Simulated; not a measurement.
# Si on a Si(111) slab cut from the Fd-3m phase: a line through an energy map, part 2 of 2

Aim: follow the energy of Si on a Si(111) slab cut from the Fd-3m phase (4 atoms of substrate and one adsorbate in a 1 × 1 cell) along one coordinate, position of Si5 along the long diagonal of the hexagonal surface cell, from above Si4, with the other held at height of Si5 above the plane of Si4 = 3.27 Å.

DFT LDA, scalar-relativistic, plane waves, PAW.

### 8 Point (3.68 Å, 3.27 Å)

The input, input.yaml:

```yaml
crystal:
  lattice:
    - [3.8197534856, 0.0, 0.0]
    - [-1.9098767428, 3.3080035547, 0.0]
    - [0.0, 0.0, 20.8774703619]
  atoms:
    - { symbol: Si, position: [0.3333333333, 0.6666666667, 0.1915940931] }
    - { symbol: Si, position: [0.0, 0.0, 0.2289407592] }
    - { symbol: Si, position: [0.0, 0.0, 0.3465910495] }
    - { symbol: Si, position: [0.6666666667, 0.3333333333, 0.3773191975] }
    - { symbol: Si, position: [1.2222222222, -0.2222222222, 0.5339473686], spin: 2.0 }
basis:
  ecutwfc: 420
kpoints:
  mp_grid: { grid: [9, 9, 1] }
hamiltonian:
  xc: lda
scf:
  occupations: { method: gaussian, width: 0.05 }
output:
  forces: true
  eigenvalues: true
  populations: true
  write_density: true
  write_potential: true
  elf: true
  volumetric_format: npy
magnetization:
  spin_polarized: true
efield:
  axis: 3
  dipole_correction: true
  ramp_width: 0.04
```

Run with:

```
$ dft run input.yaml --threads 1 --pin off --max-ram 3072MiB --backend cpu --events-out ev --progress --plain --runs-dir out
```

The program printed (excerpt; [...] marks lines left out):

```text
Warning: RAYON_NUM_THREADS=1 ignored (pool sized by the plan → 1); use --threads N
[...]
Pseudopotentials: kind: paw
Pseudopotential: Si, paw, valence charge 4, recommended cutoff 420 eV (normal), Si.paw
Functional definition: SPW92
[...]
Crystal: 5 atoms, lattice volume = 263.803 Å³
Basis set: ecut = 420 eV, 5169 PW (Γ)
Bands: 16, of which v1, the nominal top of the filled ones, is band 10 counted from 1 (9 counted from 0)
Symmetry: 2 space group operations
k-points: 25 of 81 (time reversal used)
[...]
Starting moments: Σ|m| = 2 μB on 1 of 5 sites
[...]
SCF iter   1: F=—  HF=-3039.107956 eV  |F-HF|=—  |Δ(HF+E_count)|=         —  Δρ=2.08e-2 (↑2.08e-2 ↓1.29e-2)  dr2=2.48e1  dr2_m=2.16e-1  M=0.768 μB ∫|m|=0.790 μB  β_m=0.30  ethr=3.10e-3  p=-0.000 e·Å  D=-3.53e-8 V/Å  ΔV_dip=0.00 eV  dr2_dipole=1.20e1  V_vac-E_F(+/−)=5.88/5.88 eV  ⟨swp⟩=8.9 [...]
spin=Collinear: LDOS preconditioning applied to the charge; magnetization (m = ρ↑ − ρ↓) channel mixes plain (no charge-response kernel on spin).
[...]
WARN: The output density's exchange-correlation potential varies sharply where the density is thin. Do not read a vacuum level from v_tot or v_xc, or from such a field of the output density. On a cell that repeats whose density bears no net charge and no dipole along the vacuum's axis use [...]
E sigma→0 (E₀):  -3037.912492 eV
Entropy (-TS):   -0.005099 eV (-1.020 meV/atom)
Fermi energy:    -0.580971 eV
Dipole field:    D = 0.018884 V/Å  (p = 0.027531 e·Å, saw-weighted, corrected)
Work function:   Φ+ = 4.5467 eV   Φ− = 4.9410 eV
Levels:          The Fermi level and band energies are counted from a zero that moves with the ramp; work functions are not
[...]
--- Forces (eV/Å), atoms counted from 1 ---
  atom   1  Si     0.01987589    -0.01147535     0.67562526
  atom   2  Si    -0.01340721     0.00774066    -0.40011051
  atom   3  Si    -0.03484697     0.02011891    -0.34067486
  atom   4  Si     0.08469025    -0.04889594     0.82085337
  atom   5  Si    -0.05631194     0.03251171    -0.75578130
[...]
--- Band table (eV; the first three rows and the last of 50) ---
  k-point 0 ↑: bands = ["-12.0798", "-10.8850", "-8.1780", "-5.7225", "-2.5729", "-1.5885", "-1.5791", "-0.9221", "-0.8270", "-0.8258", "0.8840", "1.8569", "2.1290", "2.1736", "2.2277", "2.5565"]
[...]
--- Löwdin populations: 5 sites ---
  site symbol       q [e]    m [muB]
     0     Si      3.9513     0.2581
     1     Si      3.9728     0.0037
     2     Si      3.9237     0.0498
     3     Si      3.9778    -0.0033
     4     Si      3.9755     0.3905
  spilling = 0.009946 (of n_electrons = 20.000000)
```

It took 23 s on 1 thread of Intel Xeon 6975P-C (Granite Rapids), shared host; peak memory 0.53 GiB.

Read from this run: work function 4.55 eV (top face), 4.94 eV (bottom face); dipole along +c 0.028 e·Å per cell.

Site by site:

```
atom  moment in the atom's sphere (μB)  Löwdin electrons
 Si1                              0.08              3.95
 Si2                              0.01              3.97
 Si3                              0.02              3.92
 Si4                              0.00              3.98
 Si5                              0.29              3.98
```

The Löwdin counts miss 0.20 of the 20 electrons, which the atomic orbitals do not span, so they are no charges.

Axes a, b and c in the maps are those of this run's conventional cell (a, b, c = 6.616, 3.820, 20.877 Å).

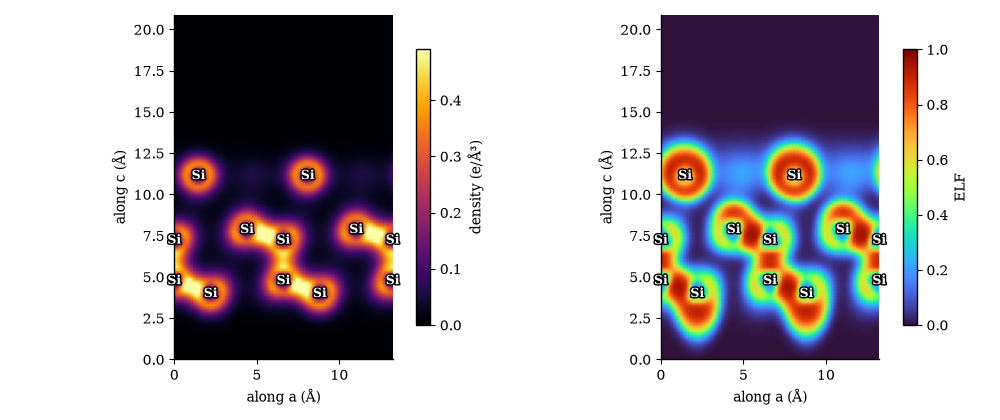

Density (left) and ELF (right) in a lattice plane of the grid's cell (edges 6.62 and 20.88 Å, at 0.000 of the third edge), which holds Si. Only atoms in the plane are labelled; the density scale stops at 0.49 e/Å³. Both are smooth fields of the valence electrons: close to the nuclei they are not physical.

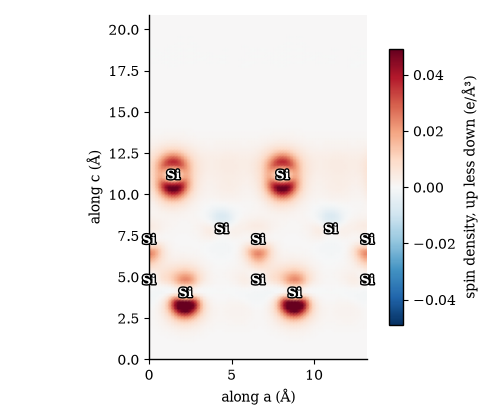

Spin density in a lattice plane of the grid's cell (edges 6.62 and 20.88 Å, at 0.000 of the third edge), which holds Si.

Outside the cores ELF peaks at 0.95 on the Si–Si line, 1.1 Å from Si; 0.91 beside Si, off the lines to its neighbours, 1.1 Å from Si; 0.90 in the shell around Si, 1.0 Å from Si.

### 9 Grid point (4.41 Å, 3.27 Å)

Edit input.yaml of step 8 so:

```diff
@@ -10,3 +10,3 @@
     - { symbol: Si, position: [0.6666666667, 0.3333333333, 0.3773191975] }
-    - { symbol: Si, position: [1.2222222222, -0.2222222222, 0.5339473686], spin: 2.0 }
+    - { symbol: Si, position: [1.3333333333, -0.3333333333, 0.5339473686], spin: 2.0 }
 basis:
@@ -23,6 +23,2 @@
   populations: true
-  write_density: true
-  write_potential: true
-  elf: true
-  volumetric_format: npy
 magnetization:
```

Run with:

```
$ dft run input.yaml --threads 1 --pin off --max-ram 3072MiB --backend cpu --events-out ev --progress --plain --runs-dir out
```

The program printed:

```text
[... 48 lines left out ...]
SCF 1 converged in 20 iterations: F = -3037.871245 eV  dr2 = 1.60e-11
SCF converged after 20 iterations
an eigenvalue changed by more than its tolerance at an iteration that met the thresholds in force, so the SCF went on 1 time: the last check found none over its tolerance
Magnetization: 0.7272 μB (10.3636 up, 9.6364 down)
Absolute magnetization: 0.7477 μB (∫|ρ↑−ρ↓|, with the PAW one-centre terms)
Spin contamination: 0.0067 ħ² per cell (⟨S²⟩ above its minimum at these occupations)
Per-site moments (μB) at R_I (Å): [(0.08308196467134124, 0.9648835950262374), (0.011834401895577763, 0.9648835950262374), (0.02109776929610306, 0.947409429655453), (0.0006960594765587373, 0.947409429655453), (0.29222776301843306, 1.5756483128043421)]
Free energy (F): -3037.871245 eV
Harris-Foulkes:  -3037.871245 eV  (|F-HF|=1.41e-11)
Internal energy: -3037.865328 eV  (E = F + TS)
E sigma→0 (E₀):  -3037.868286 eV
Entropy (-TS):   -0.005917 eV (-1.183 meV/atom)
Fermi energy:    -0.611847 eV
Dipole field:    D = 0.016466 V/Å  (p = 0.024005 e·Å, saw-weighted, corrected)
Work function:   Φ+ = 4.5928 eV   Φ− = 4.9366 eV
Levels:          The Fermi level and band energies are counted from a zero that moves with the ramp; work functions are not
--- Per-component energies (eV) ---
  E_band       = -102.407580
  E_kinetic    = 189.221241
  E_local      = -3489.385052  (includes V_loc(G=0)·N_el)
  E_nonlocal   = 134.841831
  E_hartree    = 1650.554013
  E_xc         = -266.867466
  E_vxc        = -226.097260  (∫ρ·V_xc dr)
  E_paw        = -2428.504974  (= ΣΔE_a)
  E_vpaw       = -12.282874  (= ΣTr[D̂ρ^β])
  E_aug_tail   = 0.000031  (compensation charges beyond the density's cutoff)
  E_efield     = 0.000198  (sawtooth field / dipole correction)
  E_vefield    = 0.186659  (∫n·V_field dr)
  E_ewald      = 1171.853197
  E_core_change = 0.421654  (= ΣΔE_core)
  E_smearing   = -0.005917  (= −TS)
  E_closure    = -0.000000  (closes the sum)
  Σ components = -3037.871245   (vs F -3037.871245, Δ=0.00e0)
--- Forces (eV/Å), atoms counted from 1 ---
  atom   1  Si     0.00000000    -0.00000000     0.68731325
  atom   2  Si    -0.00000000     0.00000000    -0.39477289
  atom   3  Si     0.00000000    -0.00000000    -0.36012406
  atom   4  Si     0.00000000     0.00000000     0.76407676
  atom   5  Si    -0.00000000    -0.00000000    -0.69662406
  max |Σ_I F_I| component: 1.31e-4 eV/Å
--- Band table (eV; the first three rows and the last of 24) ---
  k-point 0 ↑: bands = ["-12.0712", "-10.8877", "-8.1531", "-5.7201", "-2.5614", "-1.5690", "-1.5690", "-0.9262", "-0.8343", "-0.8343", "0.8819", "1.8717", "2.1687", "2.1687", "2.1781", "2.6364"]
  k-point 1 ↑: bands = ["-11.9250", "-10.7411", "-8.0358", "-5.6488", "-2.6277", "-2.4970", "-1.8601", "-1.7974", "-1.0599", "-0.7973", "0.9826", "1.5391", "2.0457", "2.0794", "2.3479", "3.0057"]
  k-point 2 ↑: bands = ["-11.4928", "-10.3083", "-7.7041", "-5.6568", "-4.1277", "-3.5527", "-2.3969", "-1.9737", "-1.5352", "-0.5992", "-0.0018", "0.6492", "1.5982", "1.6997", "2.1187", "3.8936"]
  k-point 11 ↓: bands = ["-9.1011", "-8.2140", "-7.7446", "-7.3289", "-6.2686", "-4.8692", "-4.4415", "-2.8532", "-1.5512", "-1.0728", "-0.6133", "-0.2917", "0.4427", "2.5692", "3.3237", "3.6556"]
--- Löwdin populations: 5 sites ---
  site symbol       q [e]    m [muB]
     0     Si      3.9484     0.2692
     1     Si      3.9737     0.0030
     2     Si      3.9196     0.0504
     3     Si      3.9845    -0.0035
     4     Si      3.9743     0.3989
  spilling = 0.009971 (of n_electrons = 20.000000)
```

It took 9.5 s on 1 thread of Intel Xeon 6975P-C (Granite Rapids), shared host; peak memory 0.47 GiB.

From the log: work function 4.59 eV (top face), 4.94 eV (bottom face); dipole along +c 0.024 e·Å per cell.

### 10 Grid point (5.15 Å, 3.27 Å)

Edit input.yaml of step 9 so:

```diff
@@ -10,3 +10,3 @@
     - { symbol: Si, position: [0.6666666667, 0.3333333333, 0.3773191975] }
-    - { symbol: Si, position: [1.3333333333, -0.3333333333, 0.5339473686], spin: 2.0 }
+    - { symbol: Si, position: [1.4444444444, -0.4444444444, 0.5339473686], spin: 2.0 }
 basis:
```

Run with:

```
$ dft run input.yaml --threads 1 --pin off --max-ram 3072MiB --backend cpu --events-out ev --progress --plain --runs-dir out
```

The program printed (excerpt; [...] marks lines left out):

```text
Warning: RAYON_NUM_THREADS=1 ignored (pool sized by the plan → 1); use --threads N
[...]
[... 3 set-up lines as earlier in the session ...]
[...]
Crystal: 5 atoms, lattice volume = 263.803 Å³
Basis set: ecut = 420 eV, 5169 PW (Γ)
Bands: 16, of which v1, the nominal top of the filled ones, is band 10 counted from 1 (9 counted from 0)
[... 1 set-up line as earlier in the session ...]
k-points: 25 of 81 (time reversal used)
[...]
Starting moments: Σ|m| = 2 μB on 1 of 5 sites
[...]
SCF iter   1: F=—  HF=-3039.133288 eV  |F-HF|=—  |Δ(HF+E_count)|=         —  Δρ=2.06e-2 (↑2.06e-2 ↓1.29e-2)  dr2=2.39e1  dr2_m=2.13e-1  M=0.772 μB ∫|m|=0.802 μB  β_m=0.30  ethr=3.10e-3  p=-0.000 e·Å  D=-3.53e-8 V/Å  ΔV_dip=0.00 eV  dr2_dipole=1.15e1  V_vac-E_F(+/−)=5.91/5.91 eV  ⟨swp⟩=8.7 [...]
Work function:   Φ+ = 4.5607 eV   Φ− = 4.9171 eV
Levels:          The Fermi level and band energies are counted from a zero that moves with the ramp; work functions are not
[...]
--- Forces (eV/Å), atoms counted from 1 ---
  atom   1  Si     0.02732358    -0.01577528     0.67901463
  atom   2  Si    -0.04810326     0.02777243    -0.41366717
  atom   3  Si     0.05562210    -0.03211343    -0.32869021
  atom   4  Si    -0.27789056     0.16044019     0.92275573
  atom   5  Si     0.24304770    -0.14032365    -0.85950181
[...]
--- Band table (eV; the first three rows and the last of 50) ---
  k-point 0 ↑: bands = ["-12.0738", "-10.8938", "-8.1290", "-5.7259", "-2.5718", "-1.5764", "-1.5595", "-0.9006", "-0.8400", "-0.8393", "0.8944", "1.8478", "2.1575", "2.2438", "2.2690", "2.5892"]
[...]
--- Löwdin populations: 5 sites ---
  site symbol       q [e]    m [muB]
     0     Si      3.9488     0.2993
     1     Si      3.9722    -0.0005
     2     Si      3.9234     0.0535
     3     Si      3.9810     0.0006
     4     Si      3.9776     0.3369
  spilling = 0.009848 (of n_electrons = 20.000000)
```

Run time: 19 s. Hardware: 1 thread of Intel Xeon 6975P-C (Granite Rapids), shared host; peak memory 0.52 GiB.

This gives work function 4.56 eV (top face), 4.92 eV (bottom face); dipole along +c 0.025 e·Å per cell.

### 11 Results

What follows sums up all 2 parts.

| position of Si5 along the long diagonal of the hexagonal surface cell, from above Si4 (Å) | step | energy (eV) | slope (eV per Å) | magnetic moment (μB per cell) | work function of the top face (eV) | dipole moment (e·Å) |
| --- | --- | --- | --- | --- | --- | --- |
| 0.00 | 3 | 0.00 | 0.00 | 0.72 | 4.68 | 0.012 |
| 0.74 | 4 | 0.12 | 0.29 | 0.71 | 4.61 | 0.016 |
| 1.47 | 5 | 0.33 | 0.24 | 0.16 | 4.49 | 0.030 |
| 2.21 | 6 | 0.41 | 0.00 | 0.00 | 4.36 | 0.040 |
| 2.94 | 7 | 0.39 | −0.02 | 0.00 | 4.43 | 0.034 |
| 3.68 | 8 | 0.41 | 0.07 | 0.71 | 4.55 | 0.028 |
| 4.41 | 9 | 0.46 | 0.00 | 0.73 | 4.59 | 0.024 |
| 5.15 | 10 | 0.35 | −0.28 | 0.70 | 4.56 | 0.025 |
| 5.88 | – | 0.12 | −0.29 | 0.71 | 4.62 | 0.016 |

Energies count from the lowest point of the line. Rows without a step come from runs not printed here or follow by symmetry. Slopes come from the forces (and the stress, where the cell changes), not from differences of energies.

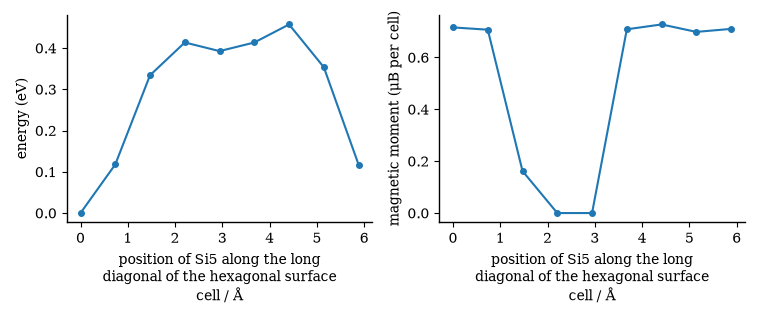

Energy and magnetic moment along the line.

**Reading.** The lowest point of the line is at 0.00 Å. The line crosses 2 dips; the next, at 2.94 Å, lies 0.39 eV higher. The highest point computed, at 4.41 Å, lies 0.46 eV above the lowest. This is one cut through a surface in two coordinates; the map's lowest point lies off it. The host is rigid and the atom is kept to this plane, so wells and barriers of the map are not those of diffusion.
